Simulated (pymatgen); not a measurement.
# KIO₃ seen with X-rays and with neutrons

KIO₃ (space group R3, No. 146); a = 6.310 Å and c = 8.037 Å (computed by DFT). Both patterns were computed from this one structure by kinematic theory, for Cu Kα radiation (1.5418 Å) and neutrons of 1.1545 Å (nuclear scattering alone). The axis Q = 4π sin θ/λ doesn’t depend on the wavelength, so lines of the same planes stand at the same place.

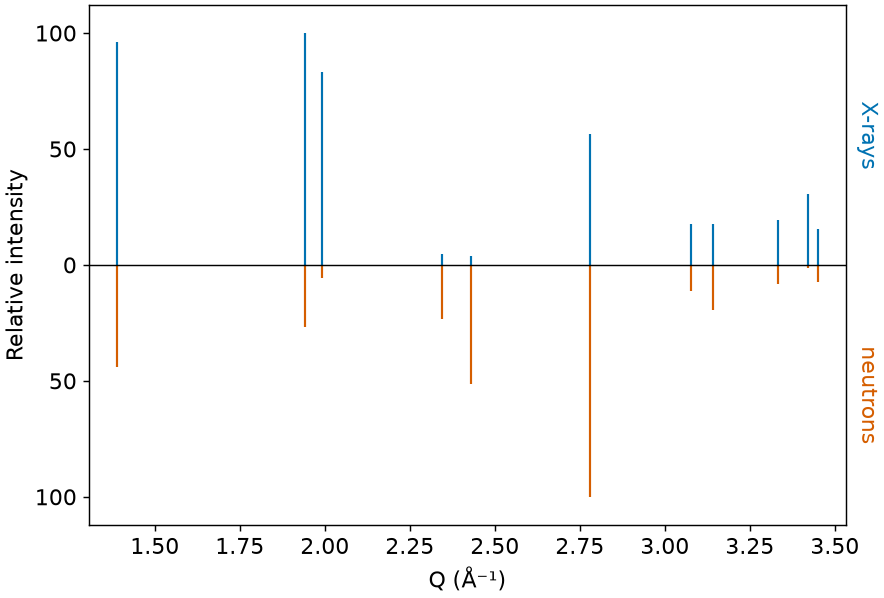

In the range that both cover, (012) (d = 3.237 Å) is the strongest line with X-rays and (202) (d = 2.260 Å) with neutrons. (021) goes from 4 % with X-rays to 51 % with neutrons. (110) goes from 83 % with X-rays to 6 % with neutrons. X-rays scatter from electrons, so I with 53 of them outweighs O with 8, and the atoms' scattering falls off towards high Q. Neutrons scatter from nuclei, without such a fall-off, and with scattering lengths that have nothing to do with the number of electrons: 5.3 fm for I, 3.7 fm for K and 5.8 fm for O. The X-ray pattern was computed with B factors of 0.3 to 0.5 Å², the neutron pattern with the atoms at rest. Both patterns are scaled to their strongest line in the range shown; lines under about 0.5 % are missing. Whether KIO₃ takes this structure at room conditions isn't tested here.

What the underlying runs cost (pymatgen, KIO3), all on 1 thread of Arm Neoverse V1, shared host:

| run | wall time |
| --- | --- |
| X-ray powder pattern | 1.5 s |
| neutron powder pattern | 1.4 s |
